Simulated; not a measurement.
## Run report: MgMn₂V₄O₁₂, field-gradient calculation (part 1 of 3)

The run: field-gradient calculation of MgMn₂V₄O₁₂ (19 atoms in the cell). Method and program: DFT, PBE, plane-wave PAW, default files, scalar-relativistic, spin-polarised.

The structure derives from a Materials Project entry. Figures and captions count atoms from 1; the log counts them from 0 in places.

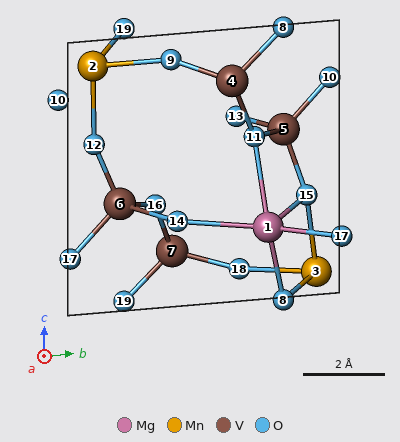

Figure 1. The input geometry (ball-and-stick view of the cell of the calculation, along the a axis; atoms are numbered from 1 in the order of the input).

**The input**
```yaml
crystal:
  lattice:
    - [5.7855518286, 0.0, 0.0]
    - [2.2449638977, 6.759107114, 0.0]
    - [2.2459813552, 0.5696815997, 6.7390189944]
  atoms:
    - { symbol: Mg, position: [0.749813, 0.738305, 0.262115] }
    - { symbol: Mn, position: [0.750067, 0.092654, 0.907398], spin: 4.0 }
    - { symbol: Mn, position: [0.250074, 0.915596, 0.084903], spin: 4.0 }
    - { symbol: V, position: [0.800161, 0.605573, 0.809821], spin: 1.0 }
    - { symbol: V, position: [0.305404, 0.794682, 0.616728], spin: 1.0 }
    - { symbol: V, position: [0.69994, 0.192071, 0.393667], spin: 1.0 }
    - { symbol: V, position: [0.194778, 0.384349, 0.204591], spin: 1.0 }
    - { symbol: O, position: [0.662448, 0.794253, 0.991076] }
    - { symbol: O, position: [0.758937, 0.380322, 0.906979] }
    - { symbol: O, position: [0.169672, 0.964912, 0.793085] }
    - { symbol: O, position: [0.637422, 0.687159, 0.598671] }
    - { symbol: O, position: [0.740425, 0.097125, 0.619368] }
    - { symbol: O, position: [0.131084, 0.620784, 0.678766] }
    - { symbol: O, position: [0.862085, 0.403931, 0.311686] }
    - { symbol: O, position: [0.341498, 0.880007, 0.368822] }
    - { symbol: O, position: [0.368488, 0.32223, 0.378743] }
    - { symbol: O, position: [0.837926, 0.009093, 0.206735] }
    - { symbol: O, position: [0.159815, 0.632004, 0.118785] }
    - { symbol: O, position: [0.329963, 0.207171, 0.035097] }
magnetization:
  spin_polarized: true
kpoints:
  mp_grid: { grid: [4, 4, 4] }
scf:
  occupations: { method: fermi_dirac, width: 0.02 }
hamiltonian:
  xc: pbe
  pseudopotentials: { kind: paw }
output:
  forces: true
  stress: true
  populations: true
  efg:
    quadrupole_moments_barn: { Mg: 0.1994, Mn: 0.33, V: -0.052, O: -0.02558 }
    contact_densities: true
  write_density: true
  write_potential: true
  elf: true
  volumetric_format: npy
```

Machine: 2 threads of Arm Neoverse V2, 24 GiB of memory available, shared host.

Launch command:
```bash
dft run input.yaml --threads 2 --pin off --max-ram 5120MiB --backend cpu --events-out ev --progress --plain --runs-dir out
```

**Output**
```
Engine: dft, aarch64-unknown-linux-gnu
Pseudopotentials: kind: paw
Pseudopotential: Mg, paw, valence charge 10, recommended cutoff 420 eV (normal), Mg.paw
Pseudopotential: Mn, paw, valence charge 15, recommended cutoff 420 eV (normal), Mn.paw
Pseudopotential: V, paw, valence charge 13, recommended cutoff 420 eV (normal), V.paw
Pseudopotential: O, paw, valence charge 6, recommended cutoff 420 eV (normal), O.paw
Functional definition: PBE
  parameter kappa = 0.804
  parameter beta = 0.06672455060314922
  exchange = pbe_x(kappa = kappa, mu = beta*pi^2/3)
  correlation = pbe_c(beta = beta)
Crystal: 19 atoms, lattice volume = 263.530 Å³
Basis set: ecut = 420 eV, 5155 PW (Γ), exchange–correlation on 80×96×96 points (8 copies of the dense FFT grid, shifted against one another)
Bands: 107, of which v1, the nominal top of the filled ones, is band 82 counted from 1 (81 counted from 0)
Symmetry: 1 space group operations
Space group: P1 (ITA 1), of the structure as read, at distance tolerance 6.4e-5 Å
Magnetic group: BNS 1.1 (UNI 1), of the structure as read, at distance tolerance 6.4e-5 Å
k-points: 36 of 64 (time reversal used)
Non-local potential: Mg, projectors of the file, l = 0: 3, l = 1: 2, l = 2: 1
Non-local potential: Mn, projectors of the file, l = 0: 3, l = 1: 2, l = 2: 3, l = 3: 1
Non-local potential: V, projectors of the file, l = 0: 3, l = 1: 2, l = 2: 3, l = 3: 1
Non-local potential: O, projectors of the file, l = 0: 2, l = 1: 2, l = 2: 1
PAW form: soft (Blöchl's): semilocal exchange-correlation on the pseudo side does not see the compensation charge
PAW one-centre angular grid: Mg, 110 points (default); XC on 64 Gauss nodes
PAW one-centre angular grid: Mn, 590 points (default); XC on 64 Gauss nodes
PAW one-centre angular grid: V, 590 points (default); XC on 64 Gauss nodes
PAW one-centre angular grid: O, 110 points (default); XC on 64 Gauss nodes
Initial density: superposition of atomic densities (chi_scale 0.1, normalization cell, long waves kept (reshape's long-wave potential 0.29 eV rms))
Starting moments: Σ|m| = 12 μB on 6 of 19 sites
Initial wavefunctions: pseudopotential atomic-orbital guess
Functional: x = pbe(κ = 0.804, μ = 0.2195149727645171), c = pbe(β = 0.06672455060314922)
SCF iter   1: F=—  HF=-28198.115399 eV  |F-HF|=—  |Δ(HF+E_count)|=         —  Δρ=9.32e-2 (↑9.32e-2 ↓6.10e-2)  dr2=6.32e1  dr2_m=3.10e0  M=8.000 μB ∫|m|=8.185 μB  β_m=0.30  ethr=3.10e-3  ⟨swp⟩=6.2  Hψ=25618  notcnv=0  defer=212
Mixer restart at iter 1: flushing history
preconditioner: auto → Kerker (q_TF=auto, 2.521 Å⁻¹)  [metal: Δε(μ)=0.016 eV  Ē_g=9.507 eV  σ=0.020 eV  W_gap=0.20  n_scr=68 (ndim 8)  ℏωp=23.8 eV  f_vac=0.047  D(μ)=11.55/eV (n_scr^D=106)]
spin=Collinear: Kerker preconditioning applied to the charge; magnetization (m = ρ↑ − ρ↓) channel mixes plain (no charge-response kernel on spin).
SCF iter   2: F=—  HF=-28192.386114 eV  |F-HF|=—  |Δ(HF+E_count)|=    5.73e0  Δρ=4.55e-2 (↑4.55e-2 ↓2.37e-2)  dr2=1.10e1  dr2_m=1.54e0  M=10.895 μB ∫|m|=11.065 μB  β_m=0.36  ethr=3.10e-3  ⟨swp⟩=2.7  Hψ=15995  notcnv=0  defer=1037
SCF iter   3: F=—  HF=-28191.581325 eV  |F-HF|=—  |Δ(HF+E_count)|=   8.05e-1  Δρ=2.76e-2 (↑2.76e-2 ↓2.00e-2)  dr2=4.15e0  dr2_m=7.52e-1  M=11.956 μB ∫|m|=12.166 μB  β_m=0.65  ethr=3.10e-3  ⟨swp⟩=2.1  Hψ=10022  notcnv=0  defer=1033
SCF iter   4: F=—  HF=-28192.086846 eV  |F-HF|=—  |Δ(HF+E_count)|=   5.06e-1  Δρ=9.30e-3 (↑9.30e-3 ↓7.67e-3)  dr2=9.72e-1  dr2_m=1.63e-2  M=12.000 μB ∫|m|=12.298 μB  β_m=0.67  ethr=2.53e-3  ⟨swp⟩=2.4  Hψ=13274  notcnv=0  defer=1040
SCF iter   5: F=—  HF=-28192.005779 eV  |F-HF|=—  |Δ(HF+E_count)|=   8.11e-2  Δρ=4.01e-3 (↑3.77e-3 ↓4.01e-3)  dr2=3.89e-1  dr2_m=4.85e-3  M=12.000 μB ∫|m|=12.309 μB  β_m=0.81  ethr=5.93e-4  ⟨swp⟩=2.6  Hψ=14478  notcnv=0  defer=951
SCF iter   6: F=—  HF=-28191.971286 eV  |F-HF|=—  |Δ(HF+E_count)|=   3.45e-2  Δρ=4.01e-3 (↑4.01e-3 ↓2.92e-3)  dr2=1.83e-1  dr2_m=2.64e-3  M=12.000 μB ∫|m|=12.306 μB  β_m=0.83  ethr=2.37e-4  ⟨swp⟩=2.7  Hψ=11518  notcnv=0  defer=947
SCF iter   7: F=—  HF=-28191.999033 eV  |F-HF|=—  |Δ(HF+E_count)|=   2.77e-2  Δρ=2.04e-3 (↑1.90e-3 ↓2.04e-3)  dr2=6.81e-2  dr2_m=2.60e-3  M=12.000 μB ∫|m|=12.308 μB  β_m=0.90  ethr=1.12e-4  ⟨swp⟩=3.0  Hψ=12149  notcnv=0  defer=927
SCF iter   8: F=—  HF=-28192.010374 eV  |F-HF|=—  |Δ(HF+E_count)|=   1.13e-2  Δρ=1.69e-3 (↑1.56e-3 ↓1.69e-3)  dr2=3.70e-2  dr2_m=1.91e-3  M=12.000 μB ∫|m|=12.303 μB  β_m=0.87  ethr=4.15e-5  ⟨swp⟩=2.2  Hψ=11321  notcnv=0  defer=924
SCF iter   9: F=—  HF=-28192.010406 eV  |F-HF|=—  |Δ(HF+E_count)|=   3.20e-5  Δρ=1.13e-3 (↑9.13e-4 ↓1.13e-3)  dr2=1.35e-2  dr2_m=7.65e-4  M=12.000 μB ∫|m|=12.304 μB  β_m=0.87  ethr=2.26e-5  ⟨swp⟩=2.1  Hψ=11408  notcnv=0  defer=920
SCF iter  10: F=—  HF=-28192.010509 eV  |F-HF|=—  |Δ(HF+E_count)|=   1.03e-4  Δρ=1.14e-3 (↑1.14e-3 ↓4.03e-4)  dr2=4.50e-3  dr2_m=6.40e-4  M=12.000 μB ∫|m|=12.307 μB  β_m=0.78  ethr=8.22e-6  ⟨swp⟩=2.4  Hψ=14533  notcnv=0  defer=894
SCF iter  11: F=—  HF=-28192.010018 eV  |F-HF|=—  |Δ(HF+E_count)|=   4.91e-4  Δρ=1.83e-4 (↑1.83e-4 ↓1.62e-4)  dr2=6.73e-4  dr2_m=1.61e-5  M=12.000 μB ∫|m|=12.307 μB  β_m=0.89  ethr=2.75e-6  ⟨swp⟩=2.0  Hψ=14872  notcnv=0  defer=894
SCF iter  12: F=—  HF=-28192.010207 eV  |F-HF|=—  |Δ(HF+E_count)|=   1.89e-4  Δρ=1.95e-4 (↑1.95e-4 ↓1.14e-4)  dr2=3.00e-4  dr2_m=1.21e-5  M=12.000 μB ∫|m|=12.308 μB  β_m=0.81  ethr=4.10e-7  ⟨swp⟩=2.0  Hψ=13461  notcnv=0  defer=893
SCF iter  13: F=—  HF=-28192.010216 eV  |F-HF|=—  |Δ(HF+E_count)|=   8.92e-6  Δρ=1.20e-4 (↑1.20e-4 ↓7.51e-5)  dr2=1.47e-4  dr2_m=4.33e-6  M=12.000 μB ∫|m|=12.308 μB  β_m=0.75  ethr=1.83e-7  ⟨swp⟩=2.0  Hψ=14096  notcnv=0  defer=892
SCF iter  14: F=—  HF=-28192.010232 eV  |F-HF|=—  |Δ(HF+E_count)|=   1.61e-5  Δρ=4.12e-5 (↑4.12e-5 ↓3.33e-5)  dr2=3.84e-5  dr2_m=3.71e-7  M=12.000 μB ∫|m|=12.308 μB  β_m=0.83  ethr=8.97e-8  ⟨swp⟩=2.3  Hψ=11223  notcnv=0  defer=892
SCF iter  15: F=—  HF=-28192.010340 eV  |F-HF|=—  |Δ(HF+E_count)|=   1.07e-4  Δρ=3.24e-5 (↑3.24e-5 ↓2.35e-5)  dr2=1.16e-5  dr2_m=1.19e-7  M=12.000 μB ∫|m|=12.308 μB  β_m=0.78  ethr=2.34e-8  ⟨swp⟩=2.0  Hψ=13068  notcnv=0  defer=892
SCF iter  16: F=—  HF=-28192.010340 eV  |F-HF|=—  |Δ(HF+E_count)|=   3.54e-7  Δρ=1.58e-5 (↑1.58e-5 ↓9.77e-6)  dr2=3.28e-6  dr2_m=9.72e-8  M=12.000 μB ∫|m|=12.308 μB  β_m=0.81  ethr=7.10e-9  ⟨swp⟩=2.0  Hψ=10954  notcnv=0  defer=892
SCF iter  17: F=—  HF=-28194.016925 eV  |F-HF|=—  |Δ(HF+E_count)|=         —  Δρ=4.81e-2 (↑4.81e-2 ↓4.63e-2)  dr2=2.42e-2  dr2_m=5.38e0  M=8.000 μB ∫|m|=10.587 μB  β_m=1.00  ethr=2.00e-9  ⟨swp⟩=2.7  Hψ=11696  notcnv=0  defer=892
Mixer restart at iter 17: flushing history
SCF iter  18: F=—  HF=-28192.013722 eV  |F-HF|=—  |Δ(HF+E_count)|=    2.00e0  Δρ=5.14e-3 (↑3.03e-3 ↓5.14e-3)  dr2=1.95e-2  dr2_m=3.60e-2  M=8.000 μB ∫|m|=10.907 μB  β_m=0.81  ethr=3.05e-5  ⟨swp⟩=4.1  Hψ=15867  notcnv=0  defer=893
SCF iter  19: F=—  HF=-28192.020324 eV  |F-HF|=—  |Δ(HF+E_count)|=   6.60e-3  Δρ=1.52e-3 (↑1.52e-3 ↓1.38e-3)  dr2=9.44e-3  dr2_m=3.09e-3  M=8.000 μB ∫|m|=10.969 μB  β_m=0.87  ethr=1.19e-5  ⟨swp⟩=2.6  Hψ=14971  notcnv=0  defer=983
SCF iter  20: F=—  HF=-28192.021512 eV  |F-HF|=—  |Δ(HF+E_count)|=   1.19e-3  Δρ=1.21e-3 (↑1.03e-3 ↓1.21e-3)  dr2=6.66e-3  dr2_m=1.13e-3  M=8.000 μB ∫|m|=10.992 μB  β_m=0.81  ethr=5.75e-6  ⟨swp⟩=2.0  Hψ=13578  notcnv=0  defer=1015
SCF iter  21: F=—  HF=-28192.020457 eV  |F-HF|=—  |Δ(HF+E_count)|=   1.06e-3  Δρ=2.51e-4 (↑1.87e-4 ↓2.51e-4)  dr2=5.15e-4  dr2_m=3.31e-5  M=8.000 μB ∫|m|=11.005 μB  β_m=0.75  ethr=4.06e-6  ⟨swp⟩=2.0  Hψ=11939  notcnv=0  defer=1070
SCF iter  22: F=—  HF=-28192.020410 eV  |F-HF|=—  |Δ(HF+E_count)|=   4.64e-5  Δρ=9.63e-5 (↑8.44e-5 ↓9.63e-5)  dr2=9.08e-5  dr2_m=7.24e-6  M=8.000 μB ∫|m|=11.006 μB  β_m=0.88  ethr=3.14e-7  ⟨swp⟩=2.0  Hψ=11571  notcnv=0  defer=1070
SCF iter  23: F=—  HF=-28192.020418 eV  |F-HF|=—  |Δ(HF+E_count)|=   7.90e-6  Δρ=4.36e-5 (↑4.36e-5 ↓4.00e-5)  dr2=3.26e-5  dr2_m=3.73e-7  M=8.000 μB ∫|m|=11.006 μB  β_m=0.84  ethr=5.54e-8  ⟨swp⟩=2.0  Hψ=10706  notcnv=0  defer=1070
SCF iter  24: F=—  HF=-28192.020415 eV  |F-HF|=—  |Δ(HF+E_count)|=   3.71e-6  Δρ=3.46e-5 (↑3.46e-5 ↓2.85e-5)  dr2=1.56e-5  dr2_m=3.32e-7  M=8.000 μB ∫|m|=11.006 μB  β_m=0.82  ethr=1.99e-8  ⟨swp⟩=2.0  Hψ=12888  notcnv=0  defer=1070
SCF iter  25: F=—  HF=-28192.020415 eV  |F-HF|=—  |Δ(HF+E_count)|=   5.68e-7  Δρ=1.25e-5 (↑1.19e-5 ↓1.25e-5)  dr2=5.35e-6  dr2_m=4.71e-8  M=8.000 μB ∫|m|=11.006 μB  β_m=0.91  ethr=9.52e-9  ⟨swp⟩=2.6  Hψ=12556  notcnv=0  defer=1070
SCF iter  26: F=—  HF=-28192.020415 eV  |F-HF|=—  |Δ(HF+E_count)|=   7.78e-9  Δρ=1.09e-5 (↑1.09e-5 ↓8.52e-6)  dr2=1.62e-6  dr2_m=4.06e-8  M=8.000 μB ∫|m|=11.006 μB  β_m=0.89  ethr=3.27e-9  ⟨swp⟩=2.0  Hψ=9700  notcnv=0  defer=1070
SCF iter  27: F=—  HF=-28192.020415 eV  |F-HF|=—  |Δ(HF+E_count)|=   4.71e-8  Δρ=7.94e-6 (↑5.68e-6 ↓7.94e-6)  dr2=5.06e-7  dr2_m=1.02e-8  M=8.000 μB ∫|m|=11.006 μB  β_m=0.90  ethr=9.87e-10  ⟨swp⟩=2.0  Hψ=10719  notcnv=0  defer=1070
SCF iter  28: F=—  HF=-28192.020415 eV  |F-HF|=—  |Δ(HF+E_count)|=   5.57e-8  Δρ=3.67e-6 (↑3.67e-6 ↓3.64e-6)  dr2=2.04e-7  dr2_m=3.85e-9  M=8.000 μB ∫|m|=11.006 μB  β_m=0.95  ethr=3.08e-10  ⟨swp⟩=2.0  Hψ=10769  notcnv=0  defer=1070
SCF iter  29: F=—  HF=-28192.020415 eV  |F-HF|=—  |Δ(HF+E_count)|=   8.39e-9  Δρ=2.37e-6 (↑2.31e-6 ↓2.37e-6)  dr2=5.69e-8  dr2_m=2.35e-9  M=8.000 μB ∫|m|=11.006 μB  β_m=0.96  ethr=1.24e-10  ⟨swp⟩=2.0  Hψ=13389  notcnv=0  defer=1070
SCF iter  30: F=-28192.020415 eV  HF=-28192.020415 eV  |F-HF|=6.66e-8  |Δ(HF+E_count)|=   1.36e-8  Δρ=2.53e-6 (↑2.53e-6 ↓2.37e-6)  dr2=7.58e-8  dr2_m=1.44e-9  M=8.000 μB ∫|m|=11.006 μB  ethr=3.47e-11  ⟨swp⟩=11.7  Hψ=50638  notcnv=0
SCF 1 converged in 30 iterations: F = -28192.020415 eV  dr2 = 7.58e-8
  greatest PAW one-centre occupation: 1.003 electrons in one spin orbital (limit 2), on the Mn atom at site 2 (counted from 0), in its partial waves of l = 1
WARN: an SCF from ferrimagnetic starting moments (0.00, -4.38, 4.41, 1.00, 1.00, 1.00, 1.00, 0.00, 0.00, 0.00, 0.00, 0.00, 0.00, 0.00, 0.00, 0.00, 0.00, 0.00, 0.00 Bohr magnetons, atom by atom) was not made, by what the run has read of turns of its moments that order reads lower: the deck asks for what bars it, or types moments that do (magnetization.spin_polarized, in the input reference, names some of the keys), or the run goes by scf.lower_state_search: light, the default, which as a rule tries one only behind a close that has lost an order of both signs, or on which an open d or half-filled 4f shell of a PAW file has lost a moment that was set nearer to Hund's than to what is left; or, under a Hubbard U, one that names an f shell that the input leaves bare beside given moments, or a larger moment for a shell of low spin that is given one. standard, with a start from the atoms, tries one behind each close (in a relaxation, ahead of its steps or at their end). To set out from that order, type those moments (crystal.atoms[].spin; where shells were raised to Hund's moment, beside crystal.symmetry.detect: false) under scf.lower_state_search: light. The bands of the close that named these starting moments, or of the one ahead of a search that led to it (under cold or Methfessel-Paxton smearing those of the Gaussian ahead of it) read a cost of -11.34 meV for the turn to them, carried on from a small turn (-11.34 by the pairs of d shells alone)
SCF converged after 30 iterations
Magnetization: 8.0000 μB (86.0000 up, 78.0000 down)
Absolute magnetization: 11.0374 μB (∫|ρ↑−ρ↓|, with the PAW one-centre terms)
Spin contamination: 1.8170 ħ² per cell (⟨S²⟩ above its minimum at these occupations)
Per-site moments (μB) at R_I (Å): [(-0.0008453385205367366, 0.8614633775810653), (3.9120264176818766, 0.8518256710901106), (4.040152767719359, 0.9018288683284441), (-0.44682449195938617, 0.6973396638852608), (-0.007928767295997447, 0.7118098852857654), (-0.4473064765332056, 0.6970614082210816), (-0.0066725995899855235, 0.7120186303003877), (0.028957249109904087, 0.7598974299425845), (0.03459650814755901, 0.6973396638852608), (0.012600879679951186, 0.7118098852857654), (0.0052917157642134866, 0.7429874616367066), (0.03476180523763547, 0.6970614082210816), (0.023080383855010586, 0.7217088464615722), (0.00507889307580148, 0.7435199951308449), (0.010299083460129876, 0.7150862767850786), (0.023046543061868624, 0.721518254002537), (0.02931149791465622, 0.7597540364422061), (0.010314081859636002, 0.7145965403015752), (0.012323699758209898, 0.7120186303003877)]
Free energy (F): -28192.020415 eV
Harris-Foulkes:  -28192.020415 eV  (|F-HF|=6.66e-8)
Internal energy: -28192.020223 eV  (E = F + TS)
E sigma→0 (E₀):  -28192.020319 eV
Entropy (-TS):   -0.000192 eV (-0.010 meV/atom)
Fermi energy:    7.176336 eV
--- Per-component energies (eV) ---
  E_band       = -2434.109125
  E_kinetic    = 4095.018185
  E_local      = -18353.641949  (includes V_loc(G=0)·N_el)
  E_nonlocal   = 979.874206
  E_hartree    = 7395.643159
  E_xc         = -1648.223916
  E_vxc        = -2098.066641  (∫ρ·V_xc dr)
  E_paw        = -9243.396745  (= ΣΔE_a)
  E_vpaw       = -1848.609295  (= ΣTr[D̂ρ^β])
  E_aug_tail   = 0.030174  (compensation charges beyond the density's cutoff)
  E_ewald      = -11417.323338
  E_smearing   = -0.000192  (= −TS)
  E_closure    = -0.000000  (closes the sum)
  Σ components = -28192.020415   (vs F -28192.020415, Δ=0.00e0)
--- Forces (eV/Å), atoms counted from 1 ---
  atom   1  Mg    -0.00011874    -0.06923895     0.07598354
  atom   2  Mn     0.00017424     0.21179852    -0.22691694
  atom   3  Mn    -0.00132954    -0.03426998     0.04071336
  atom   4  V     -0.01921177    -0.06581861    -0.15343319
  atom   5  V     -0.02514406     0.06523385    -0.04218158
  atom   6  V      0.01379734     0.15280878     0.07658788
  atom   7  V      0.02708786     0.02448242    -0.06481303
  atom   8  O     -0.13038164    -0.45421443    -0.50610745
  atom   9  O      0.31929784     0.68071212    -0.44697690
  atom  10  O     -0.15729132    -0.24508171     0.02768756
  atom  11  O      0.24314376    -0.02341436     0.56246548
  atom  12  O     -0.32577074     0.35568823    -0.71841340
  atom  13  O     -0.66057751     0.17405930     0.42425590
  atom  14  O     -0.23861446    -0.55892070     0.07497352
  atom  15  O     -0.06079015    -0.15021487     0.18782951
  atom  16  O      0.66851518    -0.43223132    -0.14033216
  atom  17  O      0.13122680     0.54600064     0.40821117
  atom  18  O      0.06080822    -0.16766368     0.16883702
  atom  19  O      0.15517577    -0.00965892     0.25159012
  max |Σ_I F_I| component: 5.63e-5 eV/Å
--- Stress (GPa, compression-positive) ---
       -5.737501      -0.115540      -0.095178
       -0.115539      -5.688209      -0.026360
       -0.095177      -0.026360      -5.681830
  P = ⅓ Tr σ = -5.7025 GPa (-57.025 kbar)
```

The run behind this (19 atoms in its input) needed 7 min (wall time) on 2 threads of Arm Neoverse V2. The machine was shared, so the time is rough. The program was a development build.
